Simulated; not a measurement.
# Infrared and Raman lines of Li₂S

Li₂S in the hexagonal space group P6₃/mmc; a = 3.817 Å and c = 6.943 Å. The modes were computed with LDA by linear response (a plane-wave cutoff of 420 eV and 6 × 6 × 4 k-points), at the computed lattice constants. Each line is drawn with a width of 10 cm⁻¹, chosen for the plot; the lines are those of transverse modes, and the longitudinal ones of polar modes lie higher.

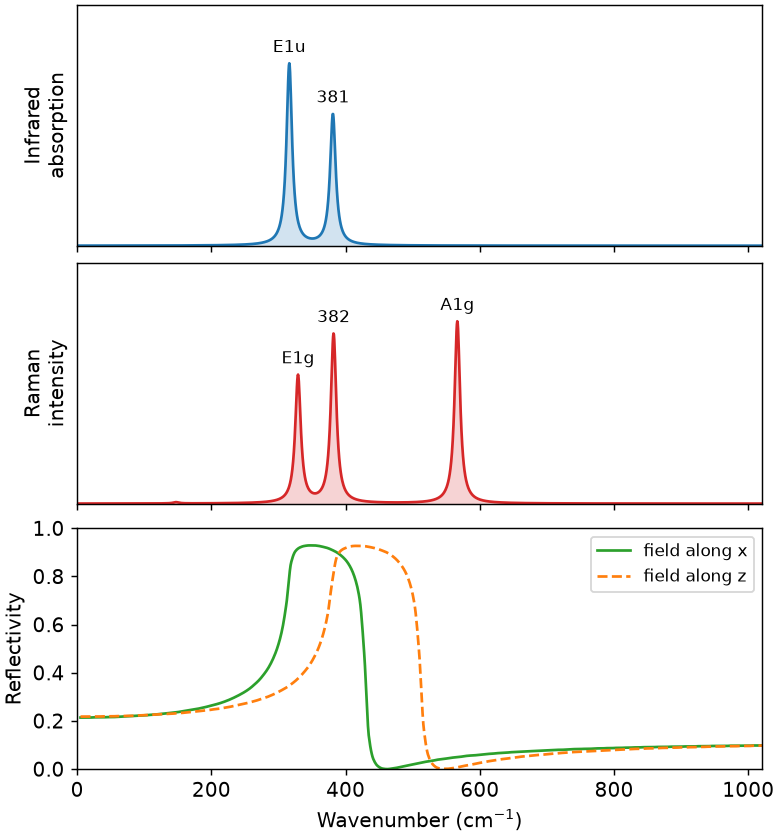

Of the 18 modes at the zone centre three are acoustic. The other 15 lie at ten frequencies. In the infrared spectrum the E1u mode at 316.1 cm⁻¹ is the strongest. In the Raman spectrum the A1g mode at 566.5 cm⁻¹ is the strongest. The crystal has a centre of inversion, so no mode shows in both spectra. The modes at 203, 282, 389 and 607 cm⁻¹ have next to no strength in either spectrum. With the field along x more than 80 % of the light is reflected from about 315 to 415 cm⁻¹: the reststrahlen band. The reflectivity treats each mode as an oscillator whose damping is assumed to be 2 % of its frequency.

| frequency (cm⁻¹) | modes | infrared (strongest = 100) | Raman (strongest = 100) |
| --- | --- | --- | --- |
| 147.3 | 2 | 0 | 0.7 |
| 203.0 | 2 | 0 | 0 |
| 281.8 | 1 | 0 | 0 |
| 316.1 | 2 | 100 | 0 |
| 329.1 | 2 | 0 | 70 |
| 381.1 | 1 | 72 | 0 |
| 382.1 | 2 | 0 | 93 |
| 389.2 | 1 | 0 | 0 |
| 566.5 | 1 | 0 | 100 |
| 606.9 | 1 | 0 | 0 |

Li₂S normally takes another structure (Fm3̄m).

Measured cost: 4.5 min on 4 threads of Arm Neoverse N1, shared host (DFPT phonons and Raman tensors, LDA, Li2S, 6 atoms, k-mesh 6×6×4, cutoff 420 eV).
